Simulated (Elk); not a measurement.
# TlBr: optical spectrum from first principles

Aim: the dielectric function of TlBr, and the optical constants that follow from it.

Method: DFT, PBE, all-electron APW+lo, Dirac cores, scalar-relativistic bands, independent-particle optical response without local fields, in Elk 11.2.3 (patched build).

### Step 1. Set-up

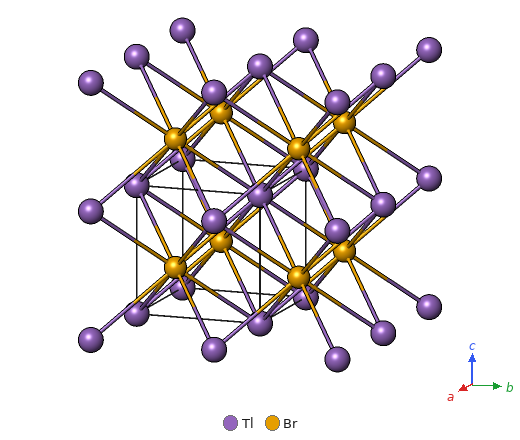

The cell as given, slightly off an axis (thallium purple, bromine orange). 2×2×2 cells are drawn. Some periodic images of atoms are drawn too.

Coordinates:

```cif
data_structure
_symmetry_space_group_name_H-M 'Pm-3m'
_symmetry_Int_Tables_number 221
_cell_length_a 3.9800
_cell_length_b 3.9800
_cell_length_c 3.9800
_cell_angle_alpha 90.000
_cell_angle_beta 90.000
_cell_angle_gamma 90.000
_cell_volume 63.04
loop_
_atom_site_label
_atom_site_type_symbol
_atom_site_symmetry_multiplicity
_atom_site_Wyckoff_symbol
_atom_site_fract_x
_atom_site_fract_y
_atom_site_fract_z
_atom_site_occupancy
Tl1 Tl 1 a 0.00000 0.00000 0.00000 1
Br1 Br 1 b 0.50000 0.50000 0.50000 1
```

### Step 2. Ground state

First the ground state: is it a metal or has it a gap?

This step: DFT, PBE, all-electron APW+lo, Dirac cores, scalar-relativistic bands, ground state (Elk 11.2.3 (patched build)).

elk.in reads:

```
tasks
  0
  120

xctype
  20

nempty
  14

lorbcnd
  .true.

rgkmax
  7.0

swidth
  0.0018375

maxscl
  100

epsengy
  1e-05

sppath
  './'

avec
  7.521109976011 0.000000000000 0.000000000000
  0.000000000000 7.521109976011 0.000000000000
  0.000000000000 0.000000000000 7.521109976011

atoms
  2
  'Tl.in'
  1
  0.000000000000 0.000000000000 0.000000000000   0.000 0.000 0.000
  'Br.in'
  1
  0.500000000000 0.500000000000 0.500000000000   0.000 0.000 0.000

ngridk
  9 9 9
```

Command:

```bash
$ OMP_NUM_THREADS=4 elk
```

Numbers of over 12 decimals in the logs are rounded to 6 here.

Log:

```text
┌─────────────────────────┐
│ Elk code version 11.2.3 │
└─────────────────────────┘

All units are atomic (Hartree, Bohr, etc.)

┌─────────────────────────────────────────────────┐
│ Ground-state run starting from atomic densities │
└─────────────────────────────────────────────────┘

Lattice vectors :
   7.521109976       0.000000000       0.000000000
   0.000000000       7.521109976       0.000000000
   0.000000000       0.000000000       7.521109976

Reciprocal lattice vectors :
  0.8354066524       0.000000000       0.000000000
   0.000000000      0.8354066524       0.000000000
   0.000000000       0.000000000      0.8354066524

Unit cell volume      :    425.4473446
Brillouin zone volume :   0.5830338739

Muffin-tin inner radius fraction :   0.1000000000E-01

Nuclei treated as point charges

Species : 1 (Tl)
 parameters loaded from : Tl.in
 name : thallium
 nuclear charge    :   -81.00000000
 electronic charge :    81.00000000
 atomic mass :    372567.9643
 muffin-tin radius :    2.800000000
 number of radial points in muffin-tin :   1393
 inner part over the whole radius :   0.9893942913E-02
 number on inner part of muffin-tin    :   1000
 approximate nuclear radius :   0.1043008296E-03
 number of mesh points to nuclear radius :    525
 atomic positions (lattice), magnetic fields (Cartesian) :
  1 :   0.00000000  0.00000000  0.00000000    0.00000000  0.00000000  0.00000000

Species : 2 (Br)
 parameters loaded from : Br.in
 name : bromine
 nuclear charge    :   -35.00000000
 electronic charge :    35.00000000
 atomic mass :    145656.0816
 muffin-tin radius :    2.400000000
 number of radial points in muffin-tin :    993
 inner part over the whole radius :   0.9934012010E-02
 number on inner part of muffin-tin    :    703
 approximate nuclear radius :   0.7858070945E-04
 number of mesh points to nuclear radius :    344
 atomic positions (lattice), magnetic fields (Cartesian) :
  1 :   0.50000000  0.50000000  0.50000000    0.00000000  0.00000000  0.00000000

Total number of atoms per unit cell :    2
Total muffin-tin volume :    149.8581584
 ratio of muffin-tin to unit cell volume :   0.3522366758

Spin treatment :
 spin-unpolarised

Number of Bravais lattice symmetries :   48
Number of crystal symmetries         :   48
Crystal has inversion symmetry
Real symmetric eigensolver will be used

k-point grid :      9     9     9
k-point offset :    0.000000000       0.000000000       0.000000000
k-point set is reduced with full crystal symmetry group
Total number of k-points :       35

Muffin-tin radius times maximum |G+k| :    7.000000000
 using average radius
Maximum |G+k| for APW functions       :    2.692307692
Maximum (1/2)|G+k|²                   :    3.624260355
Maximum |G| for potential and density :    12.00000000
Constant for pseudocharge density :    8
 order of it for each species :   15  15
 order of it for pair densities of each species (exact exchange by exxq0 0: 15) :   11   8
Radial integration step length :    1

G-vector grid sizes :     30    30    30
Number of G-vectors :    12533

Maximum angular momentum used for
 APW functions            :    8
 outer part of muffin-tin :    6
 inner part of muffin-tin :    2

Total nuclear charge    :   -116.0000000
Total core charge       :    80.00000000
Total valence charge    :    36.00000000
Total excess charge     :    0.000000000
Total electronic charge :    116.0000000

Effective Wigner radius, rₛ :   0.9566793643

Number of empty states         :     28
Total number of valence states :     47
Total number of core states    :     80

Conduction state local-orbitals added automatically
Third-order local-orbitals added for an l without core states : F
Total number of local-orbitals :    130

Exchange-correlation functional :     20     0     0
 Perdew-Burke-Ernzerhof, Phys. Rev. Lett. 77, 3865 (1996)
 gradient requirement :    1
 generalised gradient approximation (GGA)

Smearing type :    3
 Fermi-Dirac
Smearing width :   0.1837500000E-02
Effective electronic temperature (K) :    580.2366081

Mixing type :    3
 Broyden mixing, J. Phys. A: Math. Gen. 17, L317 (1984)

Kohn-Sham potential initialised from atomic data

┌──────────────────────────────┐
│ Self-consistent loop started │
└──────────────────────────────┘

┌─────────────────┐
│ Loop number : 1 │
└─────────────────┘

Energies :
 Fermi                       :    -0.67474013911332E-02
 sum of occupied eigenvalues :     -14057.713517617
 electron kinetic            :      26186.958057319
 core electron kinetic       :      25720.597783994
 Coulomb                     :     -48608.440359757
 Coulomb potential           :     -39618.363167759
 nuclear-nuclear             :     -1770.8938715836
 electron-nuclear            :     -54083.897273376
 Hartree                     :      7246.3507852029
 Madelung                    :     -28799.258775877
 xc potential                :     -626.30840717703
 exchange                    :     -467.55777276216
 correlation                 :     -6.683872
 electron entropic           :    -0.38042682675880E-11
 total energy                :     -22895.723946933

Density of states at Fermi energy :   0.5440129431E-07
 (states/Hartree/unit cell)

Estimated indirect band gap :   0.8654975537E-01
 from k-point 5 to k-point 5
Estimated direct band gap   :   0.8654975537E-01
 at k-point 5

Charges :
 core                        :    80.00000000
 valence                     :    36.00000000
 interstitial                :    3.141647853
 muffin-tins (core leakage)
  species : 1 (Tl)
   atom 1                    :    79.24734549     (  0.3746955235E-04)
  species : 2 (Br)
   atom 1                    :    33.61100666     (  0.2254344794E-04)
 total in muffin-tins        :    112.8583521
 total calculated charge     :    116.0000294
 total charge                :    116.0000000
 error                       :   0.2941948989E-04

┌─────────────────┐
│ Loop number : 2 │
└─────────────────┘

Energies :
 Fermi                       :    -0.56655405330272E-02
 sum of occupied eigenvalues :     -14057.654242163
 electron kinetic            :      26186.230177024
 core electron kinetic       :      25720.118380721
 Coulomb                     :     -48608.467337914
 Coulomb potential           :     -39618.299321845
 nuclear-nuclear             :     -1770.8938715836
 electron-nuclear            :     -54084.011693641
 Hartree                     :      7246.4382273108
 Madelung                    :     -28799.317676991
 xc potential                :     -625.58509734214
 exchange                    :     -467.55839531355
 correlation                 :     -6.683909
 electron entropic           :    -0.38045577402005E-11
 total energy                :     -22896.479465352

Density of states at Fermi energy :   0.5440276452E-07
 (states/Hartree/unit cell)

Estimated indirect band gap :   0.8639215989E-01
 from k-point 5 to k-point 5
Estimated direct band gap   :   0.8639215989E-01
 at k-point 5

Charges :
 core                        :    80.00000000
 valence                     :    36.00000000
 interstitial                :    3.142595393
 muffin-tins (core leakage)
  species : 1 (Tl)
   atom 1                    :    79.24968533     (  0.3744069386E-04)
  species : 2 (Br)
   atom 1                    :    33.60771927     (  0.2255564640E-04)
 total in muffin-tins        :    112.8574046
 total calculated charge     :    116.0000294
 total charge                :    116.0000000
 error                       :   0.2937132034E-04

RMS change in Kohn-Sham potential (target) :   0.2073043576     (  0.1000000000E-05)
Absolute change in total energy (target)   :   0.7555184188     (  0.1000000000E-04)

[... 13 loops left out ...]

┌──────────────────┐
│ Loop number : 16 │
└──────────────────┘

Energies :
 Fermi                       :     0.112220
 sum of occupied eigenvalues :     -14047.161298522
 electron kinetic            :      26187.893779087
 core electron kinetic       :      25720.466292391
 Coulomb                     :     -48608.905292474
 Coulomb potential           :     -39614.992321290
 nuclear-nuclear             :     -1770.8938715836
 electron-nuclear            :     -54087.933776290
 Hartree                     :      7249.9223554002
 Madelung                    :     -28801.409131829
 xc potential                :     -620.06275631954
 exchange                    :     -467.57597320869
 correlation                 :     -6.685203
 electron entropic           :    -0.40770338527812E-11
 total energy                :     -22895.272689759

Density of states at Fermi energy :   0.5574444339E-07
 (states/Hartree/unit cell)

Estimated indirect band gap :   0.7841627131E-01
 from k-point 5 to k-point 5
Estimated direct band gap   :   0.7841627131E-01
 at k-point 5

Charges :
 core                        :    80.00000000
 valence                     :    36.00000000
 interstitial                :    3.154249752
 muffin-tins (core leakage)
  species : 1 (Tl)
   atom 1                    :    79.38648940     (  0.3634569253E-04)
  species : 2 (Br)
   atom 1                    :    33.45926085     (  0.2283960326E-04)
 total in muffin-tins        :    112.8457502
 total calculated charge     :    116.0000259
 total charge                :    116.0000000
 error                       :   0.2586833732E-04

RMS change in Kohn-Sham potential (target) :   0.1260300865E-07 (  0.1000000000E-05)
Absolute change in total energy (target)   :   0.1043750672E-05 (  0.1000000000E-04)

Convergence targets achieved

┌──────────────────┐
│ Loop number : 17 │
└──────────────────┘

Energies :
 Fermi                       :     0.112220
 sum of occupied eigenvalues :     -14047.161298748
 electron kinetic            :      26187.893778295
 core electron kinetic       :      25720.466291912
 Coulomb                     :     -48608.905292355
 Coulomb potential           :     -39614.992321042
 nuclear-nuclear             :     -1770.8938715836
 electron-nuclear            :     -54087.933776212
 Hartree                     :      7249.9223554410
 Madelung                    :     -28801.409131834
 xc potential                :     -620.06275600129
 exchange                    :     -467.57597320825
 correlation                 :     -6.685203
 electron entropic           :    -0.40770340331697E-11
 total energy                :     -22895.272690432

Density of states at Fermi energy :   0.5574445434E-07
 (states/Hartree/unit cell)

Estimated indirect band gap :   0.7841626959E-01
 from k-point 5 to k-point 5
Estimated direct band gap   :   0.7841626959E-01
 at k-point 5

Charges :
 core                        :    80.00000000
 valence                     :    36.00000000
 interstitial                :    3.154249737
 muffin-tins (core leakage)
  species : 1 (Tl)
   atom 1                    :    79.38648941     (  0.3634569512E-04)
  species : 2 (Br)
   atom 1                    :    33.45926085     (  0.2283960275E-04)
 total in muffin-tins        :    112.8457503
 total calculated charge     :    116.0000259
 total charge                :    116.0000000
 error                       :   0.2586833202E-04

┌──────────────────────────────┐
│ Self-consistent loop stopped │
└──────────────────────────────┘

Wrote STATE.OUT
```

It took 11 s on 4 threads of Arm Neoverse V2, shared host; peak memory 0.12 GiB.

Numbers from this step:

* total energy: -22895 Ha
* Fermi energy: 3.054 eV
* DOS at the Fermi level: 2.05e-9 states/eV/cell
* gap on the k-mesh: 2.134 eV
* direct gap on the mesh: 2.134 eV

There is a gap, 2.13 eV on this mesh (points off the mesh can give less), so no carriers' term is needed.

### Step 3. Independent particles

The spectrum is a sum over vertical transitions between filled and empty bands at the fixed density, so many empty bands are needed.

This step: DFT, PBE, all-electron APW+lo, Dirac cores, scalar-relativistic bands, independent-particle optical response without local fields (Elk 11.2.3 (patched build)).

elk.in: that of step 2 with these lines changed.

```diff
@@ -1,4 +1,6 @@
 tasks
-  0
-  120
+  121
+
+optcomp
+  1 1
 
@@ -17,9 +19,7 @@
 swidth
-  0.0018375
+  0.0036749
 
-maxscl
-  100
-
-epsengy
-  1e-05
+wplot
+  400 100 0
+  0.0 0.80849
```

Command:

```bash
$ OMP_NUM_THREADS=4 elk
```

Log:

```text
┌─────────────────────────────────┐
│ Elk code version 11.2.3 started │
└─────────────────────────────────┘

Info(readinput): the functional depends on the density's gradient
 muffin-tin radial points multiplied by    2.00000
 (not where nrmtscf is given)

┌────────────────────┐
│ Current task : 121 │
└────────────────────┘

Info(dielectric):
 dielectric tensor written to EPSILON_ij.OUT
 optical conductivity written to SIGMA_ij.OUT
 for components
  i = 1, j = 1

┌──────────────────┐
│ Elk code stopped │
└──────────────────┘
```

The job ended after 1.6 s (4 threads; peak memory 0.04 GiB).

This step gave:

* electronic dielectric constant ε∞, mean over x, y and z (by symmetry where fewer were run): 6.480
* main peak of Im epsilon, first axis: 4.801 eV
* centre of weight of the strongest loss peak in the window: 18.34 eV

The Im ε, E ∥ x has structure finer than the step of the table below, so its rows give means over 1 eV, whole bins alone (the curve runs from 0 to 21.9 eV). Peaks (eV: height): 4.8: 15.1, 5.4: 9.62, 6.6: 5.36, 8.4: 3.79.

Values under the direct gap are tails of Lorentzian lines. Im ε, E ∥ x against photon energy; means over each step:

```
photon energy (eV)  Im ε, E ∥ x
                 1       0.0641
                 2        0.505
                 3         2.82
                 4         7.38
                 5         10.9
                 6         5.71
                 7         4.03
                 8         2.29
                 9         2.78
                10         2.30
                11         1.34
                12         1.37
                13         1.57
                14         1.46
                15         1.23
                16         1.21
                17        0.613
                18        0.486
                19        0.473
                20        0.313
                21        0.329
```

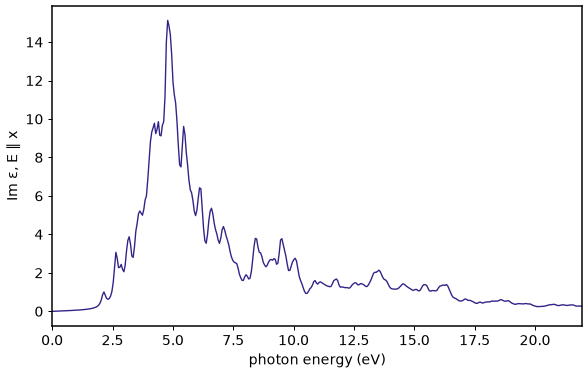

Im ε, E ∥ x against photon energy.

(Continued in part 2 of 2.)

[Machine, clock and banner lines and Python warnings are left out of the logs.]

[Logs are printed without paths, hosts, clocks, repeated set-up lines and the standing remarks that a program may print on its own settings, such as how far it seeks lower states.]

[Hosts, paths, dates, database ids (printed as entryN), source tags and the programs' standing remarks are cut or masked in the printed files.]
